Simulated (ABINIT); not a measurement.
# Phonons of W

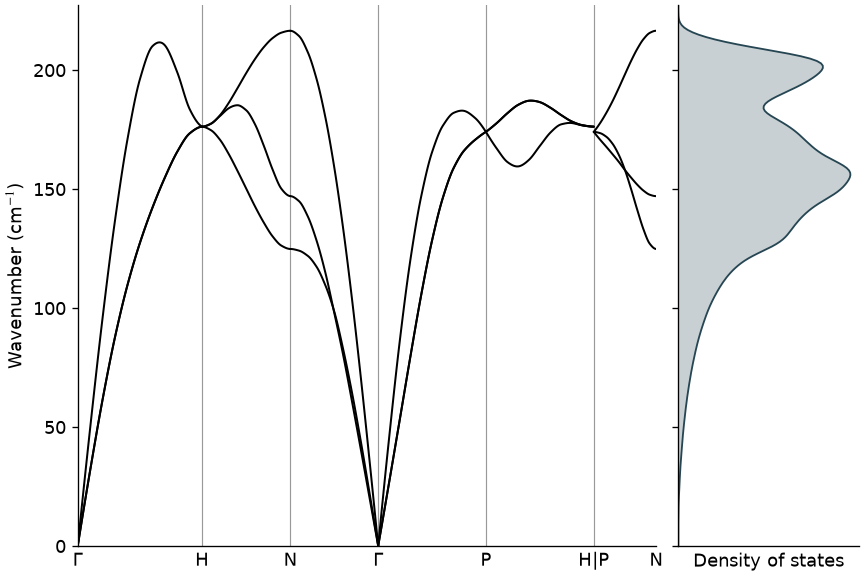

Tungsten (W, space group Im3̄m, No. 229), with a = 3.184 Å. The phonons were computed with PBE in ABINIT from force constants that density-functional perturbation theory gave on 4 × 4 × 4 wavevectors (a plane-wave cutoff of 844 eV and 12 × 12 × 12 k-points), at the computed lattice constants. The density of states beside it is slightly smoothed.

There is one atom in the primitive cell, so all three branches are acoustic. The highest frequency on these lines is 216 cm⁻¹, at N. Half of the modes lie below 158 cm⁻¹. Along Γ–H, for example, the two lowest branches coincide: they are the transverse acoustic pair, which reaches 176 cm⁻¹ at H. The slopes of the acoustic branches next to Γ give speeds of sound towards H of 3.0 km/s for the two transverse waves and 4.7 km/s for the longitudinal one.

Wall times in the study that this comes from, which may hold more runs than are used here (ABINIT, PBE, W, 1 atom, k-mesh 12×12×12, cutoff 31 Ha), on shared hosts:

| run | q-mesh | hardware | wall time |
| --- | --- | --- | --- |
| single point | – | 4 MPI ranks of Intel Xeon Platinum 8375C at 2.90GHz (Ice Lake) | 8.8 s |
| phonons by linear response | 4×4×4 | 4 MPI ranks of Intel Xeon Platinum 8375C at 2.90GHz (Ice Lake) | 23 min |
| phonon dispersion | 4×4×4 | 1 thread of Intel Xeon Platinum 8375C at 2.90GHz (Ice Lake) | 0.67 s |

Each time is that of one step. Some steps read the files of earlier runs, which need not all be listed here.
